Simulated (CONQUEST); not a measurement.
# A series of single points on YC2

System: YC2 (I4/mmm, 6 atoms in the cell).
Method: Kohn-Sham DFT of a periodic cell, PBE, PseudoDojo NC PBE, no spin polarisation (CONQUEST 1.3).

The 7 runs differ only in the geometry, by an even scaling of the cell at fixed fractional positions. The structure derives from an entry of the Crystallography Open Database.

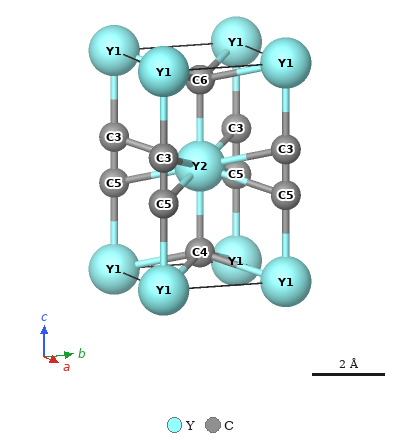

Figure 1. The structure of run 4 (ball-and-stick view of the cell of the calculation, seen slightly off an axis; atoms are numbered from 1 in the order of the input).

### Input of run 4
```
IO.Title YC2
IO.Coordinates coords.dat
IO.FractionalAtomicCoords T
IO.Iprint 2
IO.Iprint_init 1
General.NumberOfSpecies 2
General.PseudopotentialType hamann
AtomMove.TypeOfRun static
AtomMove.FullStress T
Grid.PointsAlongX 36
Grid.PointsAlongY 36
Grid.PointsAlongZ 60
DM.SolutionMethod diagon
Diag.MPMesh T
Diag.GammaCentred T
Diag.MPMeshX 6
Diag.MPMeshY 6
Diag.MPMeshZ 4
Diag.kT 0.00183747
minE.SCTolerance 1e-6
SC.MaxIters 100
IO.AtomChargeOutput T
%block ChemicalSpeciesLabel
1 88.910 Y
2 12.010 C
%endblock
```

Command:
```bash
Conquest
```

Lattice vectors (Å) and fractional positions of run 4:
```
   3.677100    0.000000    0.000000
   0.000000    3.677100    0.000000
   0.000000    0.000000    6.188200
Y   0.000000  0.000000  0.000000
Y   0.500000  0.500000  0.500000
C   0.000000  0.000000  0.604900
C   0.500000  0.500000  0.104900
C   0.000000  0.000000  0.395100
C   0.500000  0.500000  0.895100
```

Run 6 has the same physical settings and fractional positions; its lattice vectors (Å) are:
```
   3.725488    0.000000    0.000000
   0.000000    3.725488    0.000000
   0.000000    0.000000    6.269633
```

### Results, with one run withheld

```tsv
run	volume per atom (Å³)	free energy per atom, from the lowest run given (meV)	pressure (GPa)
1	13.108	43.39	13.50
2	13.387	23.45	9.52
3	13.666	9.90	6.16
4	13.945	2.12	2.74
5	14.224	0.00	−0.16
6	14.503	?	?
7	14.782	9.48	−5.14
```

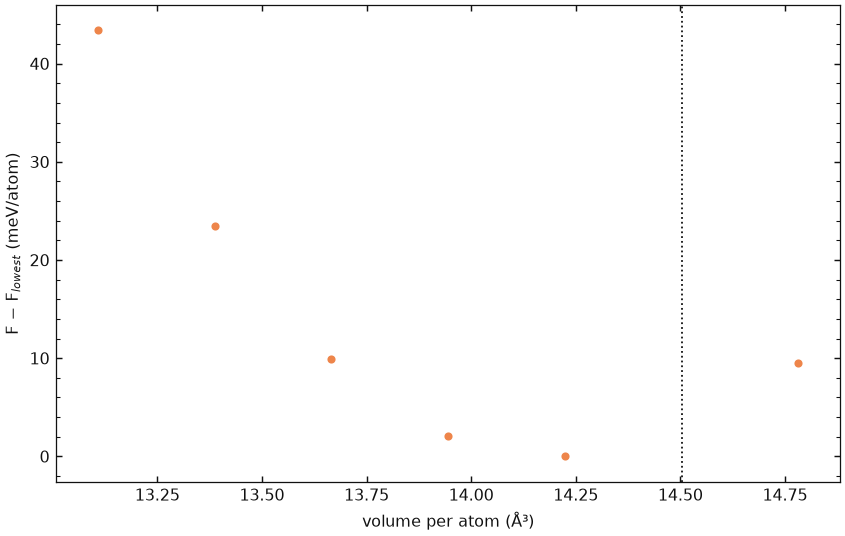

Figure 2. Free energy per atom of the runs given; the dotted line marks run 6.

What should run 6 give?

A cubic polynomial in V^(−2/3) (the Birch–Murnaghan form), fitted to the 6 runs given, misses them by at most 0.11 meV per atom. With x = V^(−2/3) − 0.17353 Å⁻², it reads F = 4.6106 + 3029.3 x + 4.879e+05 x² − 3.3372e+05 x³ (meV per atom). At run 6 it gives 2.49 meV per atom, and the run itself gives 2.57. The slope of the fit gives a pressure −dF/dV of −2.79 GPa there, and the run prints −2.80 GPa. The fit has its minimum at 14.212 Å³ per atom, where V d²F/dV² gives 143 GPa. Cell shape and fractional positions are held, so this is the stiffness under even scaling; the relaxed bulk modulus wasn't computed.

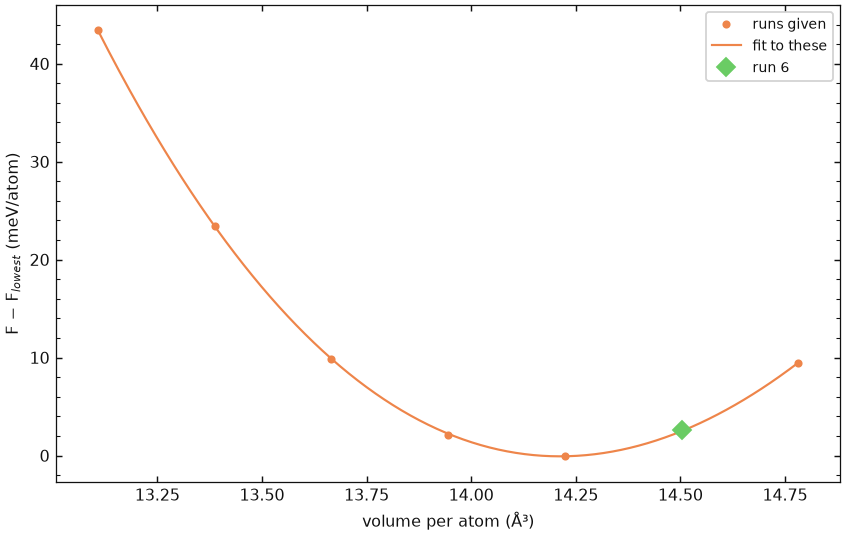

Figure 3. The fit and the withheld run.

### Some lines of the output (run 6)
```
[...]
          DFT Total Energy                 :      -105.661964314209428 Ha
          Free Energy (E-TS)               :      -105.688950005495698 Ha
          DFT Total Energy                 :      -105.686842665252897 Ha
          Free Energy (E-TS)               :      -105.688214094615049 Ha
          DFT Total Energy                 :      -105.686946655042661 Ha
          Free Energy (E-TS)               :      -105.688036317017989 Ha
          DFT Total Energy                 :      -105.687254182405098 Ha
          Free Energy (E-TS)               :      -105.688035607846231 Ha
          DFT Total Energy                 :      -105.687253808722474 Ha
          Free Energy (E-TS)               :      -105.688035271960132 Ha
          DFT Total Energy                 :      -105.687253550211921 Ha
      | Free Energy as E-TS      =      -105.688035271960132 Ha
      |* DFT total energy        =      -105.687253550211921 Ha
    force: Average pressure:     -2.80270156 GPa
```

Notes: With a small basis of atomic orbitals these values can differ much from converged plane-wave results.

Cost: 7 timed runs behind this (PBE equation of state) took 66 to 72 s of wall time each (median 68 s), on one thread of AMD EPYC 9R45 (Zen 5). The hosts were shared, so the times are rough.
